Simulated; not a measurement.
Au: field-gradient calculation

- system: Au (P6₃/mmc, 2 atoms in the cell)
- method: DFT, PBE, PAW with the program's default frozen-core files, scalar-relativistic, no spin polarisation

The structure derives from an entry of the Crystallography Open Database. It belongs to a series of runs on one base structure; here: zz strain of +1 %, PAW files. Figures and captions count atoms from 1; the log counts them from 0 in places.

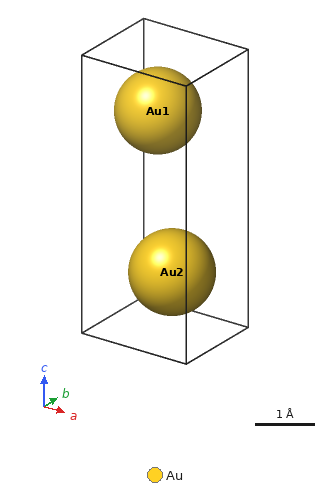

*The structure as given in the input (spheres-only view of the cell of the calculation, seen slightly off an axis; atoms are numbered from 1 in the order of the input).*

## Input file
```yaml
crystal:
  lattice:
    - [2.8999984104, 0.0, 0.0]
    - [-1.4499992052, 2.5114722944, 0.0]
    - [0.0, 0.0, 4.9288]
  atoms:
    - { symbol: Au, position: [0.3333333333, 0.6666666667, 0.75] }
    - { symbol: Au, position: [0.6666666667, 0.3333333333, 0.25] }
kpoints:
  mp_grid: { grid: [14, 14, 8] }
scf:
  occupations: { method: fermi_dirac, width: 0.03 }
hamiltonian:
  xc: pbe
  pseudopotentials: { kind: paw }
output:
  forces: true
  stress: true
  eigenvalues: true
  efg: { contact_densities: true }
  write_density: true
  write_potential: true
  elf: true
  volumetric_format: npy
```

Run as:
```bash
dft run input.yaml --threads 1 --pin off --max-ram 3072MiB --backend cpu --events-out ev --progress --plain --runs-dir out
```

## Log
```
Au: output.efg is read without spin–orbit coupling, which moves field gradients at and beside such atoms by some per cent and up to a factor of two; PAW files take it under magnetization.noncollinear and magnetization.spin_orbit
Engine: dft, x86_64-unknown-linux-gnu
Pseudopotentials: kind: paw
Pseudopotential: Au, paw, valence charge 19, recommended cutoff 420 eV (normal), Au.paw
Functional definition: PBE
  parameter kappa = 0.804
  parameter beta = 0.06672455060314922
  exchange = pbe_x(kappa = kappa, mu = beta*pi^2/3)
  correlation = pbe_c(beta = beta)
Crystal: 2 atoms, lattice volume = 35.898 Å³
Basis set: ecut = 420 eV, 701 PW (Γ), exchange–correlation on 40×40×72 points (8 copies of the dense FFT grid, shifted against one another)
Bands: 23, of which v1, the nominal top of the filled ones, is band 19 counted from 1 (18 counted from 0)
Symmetry: 24 space group operations
Space group: P63/mmc (ITA 194), of the structure as read, at distance tolerance 3.3e-5 Å
k-points: 120 of 1568
Non-local potential: Au, projectors of the file, l = 0: 3, l = 1: 2, l = 2: 2, l = 3: 1
PAW form: soft (Blöchl's): semilocal exchange-correlation on the pseudo side does not see the compensation charge
PAW one-centre angular grid: Au, 590 points (default); XC on 64 Gauss nodes
Initial density: superposition of atomic densities (neutral atoms: chi_scale 0, normalization atom), corrected by the library's trained network
Initial wavefunctions: pseudopotential atomic-orbital guess
Functional: x = pbe(κ = 0.804, μ = 0.2195149727645171), c = pbe(β = 0.06672455060314922)
SCF iter   1: F=—  HF=-26298.631209 eV  |F-HF|=—  |Δ(HF+E_count)|=         —  Δρ=1.88e-3  dr2=2.85e-4  ethr=1.77e-3  ⟨swp⟩=5.2  Hψ=10658  notcnv=0
preconditioner: auto → Kerker (q_TF=auto, 2.754 Å⁻¹)  [metal: Δε(μ)=0.017 eV  Ē_g=10.597 eV  σ=0.030 eV  W_gap=0.14  n_scr=10 (ndim 8)  ℏωp=29.1 eV  f_vac=0.000  D(μ)=1.33/eV (n_scr^D=10)]
SCF iter   2: F=—  HF=-26298.632655 eV  |F-HF|=—  |Δ(HF+E_count)|=   1.45e-3  Δρ=1.11e-3  dr2=1.07e-4  ethr=7.51e-7  ⟨swp⟩=2.2  Hψ=6129  notcnv=0  defer=3
SCF iter   3: F=—  HF=-26298.632941 eV  |F-HF|=—  |Δ(HF+E_count)|=   2.86e-4  Δρ=7.29e-5  dr2=5.83e-7  ethr=2.81e-7  ⟨swp⟩=2.0  Hψ=4073  notcnv=0  defer=3
SCF iter   4: F=—  HF=-26298.632944 eV  |F-HF|=—  |Δ(HF+E_count)|=   3.39e-6  Δρ=1.99e-5  dr2=6.61e-8  ethr=1.53e-9  ⟨swp⟩=2.2  Hψ=4082  notcnv=0  defer=3
iter 5 did not close the SCF: its close was put off for the readings that it lacked (scf_convergence_deferred on its scf_iter line)
SCF iter   5: F=-26298.632944 eV  HF=-26298.632944 eV  |F-HF|=6.11e-10  |Δ(HF+E_count)|=   6.31e-8  Δρ=3.59e-6  dr2=3.43e-9  ethr=1.74e-10  ⟨swp⟩=2.1  Hψ=3906  notcnv=0  defer=3
SCF iter   6: F=-26298.632944 eV  HF=-26298.632944 eV  |F-HF|=6.55e-11  |Δ(HF+E_count)|=  9.53e-10  Δρ=6.47e-7  dr2=9.28e-11  ethr=9.03e-12  ⟨swp⟩=4.8  Hψ=14575  notcnv=0
SCF 1 converged in 6 iterations: F = -26298.632944 eV  dr2 = 9.28e-11
  greatest PAW one-centre occupation: 1.000 electrons in one spin orbital (limit 2), on the Au atom at site 1 (counted from 0), in its partial waves of l = 0
```

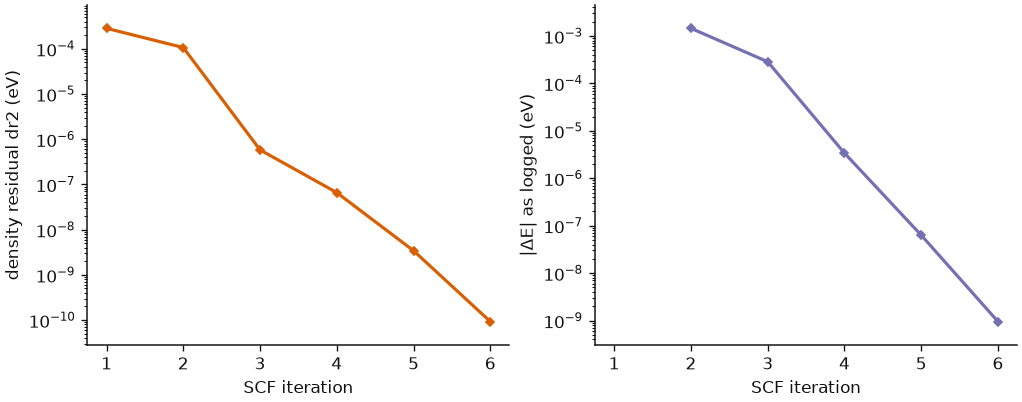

*Convergence of the self-consistent field: density residual dr2 and size of the energy change against the SCF iteration.*

The residual falls at every step.

```
SCF converged after 6 iterations
Free energy (F): -26298.632944 eV
Harris-Foulkes:  -26298.632944 eV  (|F-HF|=6.55e-11)
Internal energy: -26298.629191 eV  (E = F + TS)
E sigma→0 (E₀):  -26298.631068 eV
Entropy (-TS):   -0.003754 eV (-1.877 meV/atom)
Fermi energy:    19.250320 eV
--- Per-component energies (eV) ---
  E_band       = -458.264661
  E_kinetic    = 1208.467742
  E_local      = -3565.407273  (includes V_loc(G=0)·N_el)
  E_nonlocal   = 148.736233
  E_hartree    = 1511.414265
  E_xc         = -455.406394
  E_vxc        = -549.628716  (∫ρ·V_xc dr)
  E_paw        = -19413.530365  (= ΣΔE_a)
  E_vpaw       = -723.263848  (= ΣTr[D̂ρ^β])
  E_aug_tail   = 0.002838  (compensation charges beyond the density's cutoff)
  E_ewald      = -5732.906237
  E_smearing   = -0.003754  (= −TS)
  E_closure    = 0.000000  (closes the sum)
  Σ components = -26298.632944   (vs F -26298.632944, Δ=0.00e0)
--- Forces (eV/Å), atoms counted from 1 ---
  atom   1  Au    -0.00000000     0.00000000     0.00000000
  atom   2  Au     0.00000000     0.00000000    -0.00000000
  max |Σ_I F_I| component: 9.25e-18 eV/Å
--- Stress (GPa, compression-positive) ---
        0.863856       0.000000      -0.000000
        0.000000       0.863856      -0.000000
       -0.000000      -0.000000       0.318951
  P = ⅓ Tr σ = 0.6822 GPa (6.822 kbar)
--- PAW observables at the nuclei: V_zz in 10²¹ V/m², potentials from the cell's mean, atoms counted from 1 ---
  atom   1  Au V_zz =    +0.501145   η = 0.0000   by run symmetry: allowed
            electrostatic potential = -16461.688212 V   contact ρ = 13078485.537172 e/Å³
  atom   2  Au V_zz =    +0.501145   η = 0.0000   by run symmetry: allowed
            electrostatic potential = -16461.688212 V   contact ρ = 13078485.537172 e/Å³
--- Band table (eV; the first three rows and the last of 120) ---
  k-point 0: bands = ["-86.0162", "-86.0090", "-37.5297", "-37.4073", "-37.4073", "-37.3861", "-37.3861", "-37.3749", "9.9099", "12.2575", "14.5980", "14.9131", "14.9131", "15.1843", "15.1843", "15.9052", "15.9052", "17.1047", "17.1047", "18.2516", "21.5460", "33.8719", "34.6495"]
  k-point 1: bands = ["-86.0159", "-86.0093", "-37.5239", "-37.4065", "-37.4065", "-37.3869", "-37.3869", "-37.3809", "10.0305", "12.2464", "14.5737", "14.8907", "14.8907", "15.1525", "15.1525", "15.9861", "15.9861", "17.0849", "17.0849", "17.4499", "22.5894", "33.5046", "34.8621"]
  k-point 2: bands = ["-86.0151", "-86.0101", "-37.5072", "-37.4042", "-37.4042", "-37.3978", "-37.3892", "-37.3892", "10.3791", "12.1797", "14.5201", "14.8546", "14.8546", "15.0709", "15.0709", "16.1798", "16.1882", "16.1882", "17.0166", "17.0166", "24.6056", "32.8059", "34.6670"]
  k-point 119: bands = ["-86.0043", "-86.0043", "-37.5320", "-37.5320", "-37.5013", "-37.5013", "-37.4138", "-37.4138", "13.6220", "13.6220", "14.2679", "14.2679", "14.8906", "14.8906", "15.7517", "15.7517", "17.1717", "17.1717", "23.0188", "23.0188", "23.6784", "23.6784", "26.1363"]
```

## File rho_z.tsv
```
# z_ang	rho[e/angstrom^3]
# format = dft-planar-average/11
# lattice	2.899998410	0.000000000	0.000000000
# lattice	-1.449999205	2.511472294	0.000000000
# lattice	0.000000000	0.000000000	4.928800000
# sites	2
# site	79	0.000000000	1.674314863	3.696600000
# site	79	1.449999205	0.837157431	1.232200000
0.000000	2.076598e-1
0.136911	2.264229e-1
0.273822	2.848304e-1
0.410733	4.171375e-1
0.547644	6.733441e-1
0.684556	1.047326e0
0.821467	1.485210e0
0.958378	1.907099e0
1.095289	2.216314e0
1.232200	2.331087e0
1.369111	2.216314e0
1.506022	1.907099e0
1.642933	1.485210e0
1.779844	1.047326e0
1.916756	6.733441e-1
2.053667	4.171375e-1
2.190578	2.848304e-1
2.327489	2.264229e-1
2.464400	2.076598e-1
2.601311	2.264229e-1
2.738222	2.848304e-1
2.875133	4.171375e-1
3.012044	6.733441e-1
3.148956	1.047326e0
3.285867	1.485210e0
3.422778	1.907099e0
3.559689	2.216314e0
3.696600	2.331087e0
3.833511	2.216314e0
3.970422	1.907099e0
4.107333	1.485210e0
4.244244	1.047326e0
4.381156	6.733441e-1
4.518067	4.171375e-1
4.654978	2.848304e-1
4.791889	2.264229e-1
```

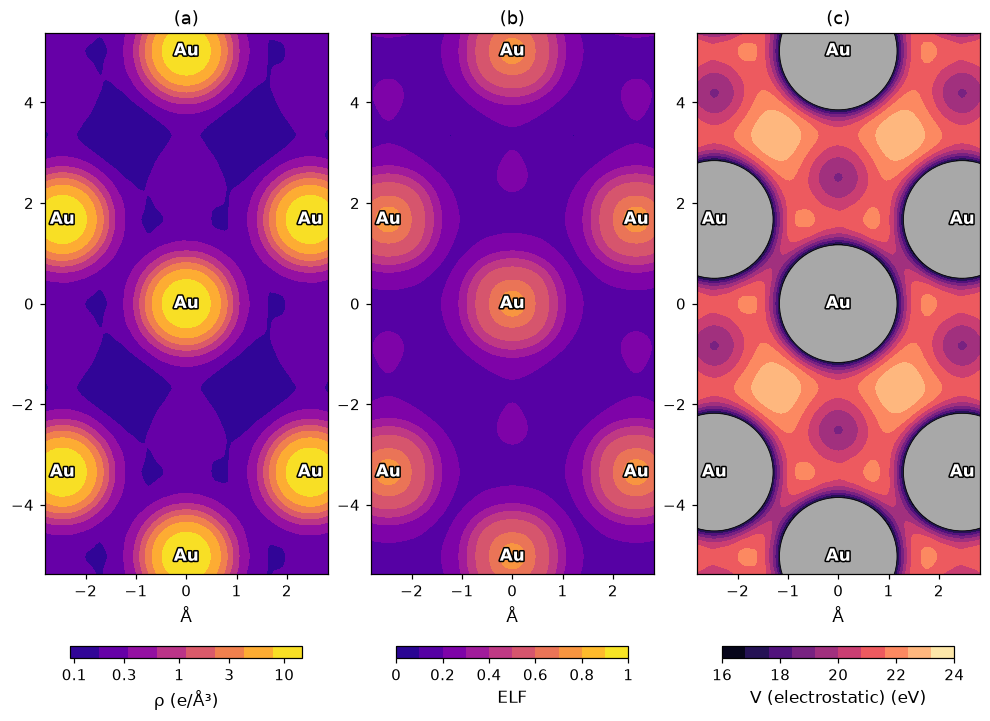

*(a) valence electron density; (b) electron localisation function; (c) electrostatic potential energy of an electron on the (110) plane of the conventional cell. Grey discs, where drawn, cover atomic cores.*

Au–Au (2.98 Å): ρ is about 0.24 e/Å³ halfway; the ELF is about 0.20 at the midpoint (no shared electron pair). Away from the nuclei the density in this plane falls to 0.09 e/Å³ at its lowest. The strong features right at Au lie inside the PAW spheres (semicore, d or f shells) and say nothing about bonding. Outside the cores the potential energy rises away from the atoms and is highest about 2.1 Å from the nearest atoms; outside the discs it spans about 7 eV, and its zero is arbitrary. Core electrons are frozen (PAW), so the fields are smoothed inside the atomic spheres.

## Summary

```json
{"quantity": "outcome", "value": "converged"}
{"quantity": "space group (tolerance 0.01 Å)", "value": "P6₃/mmc (194)"}
{"quantity": "electrons treated", "value": "38"}
{"quantity": "free energy", "value": "−26298.6329 eV"}
{"quantity": "Fermi energy", "value": "19.250 eV"}
{"quantity": "pressure", "value": "0.68 GPa"}
{"quantity": "field gradient V_zz (10²¹ V/m²)", "value": "Au 0.50, Au 0.50"}
{"quantity": "largest force (length of the vector)", "value": "under 0.001 eV/Å"}
{"quantity": "hardware", "value": "1 thread of Intel Xeon @ 2.50GHz (Skylake/Cascade Lake), 12 GiB of memory available, shared host"}
{"quantity": "wall time", "value": "11 s"}
{"quantity": "peak memory", "value": "0.47 GiB"}
```

Warnings of the run: the field gradients leave out spin–orbit coupling. Spin–orbit coupling is left out, which matters for Au.
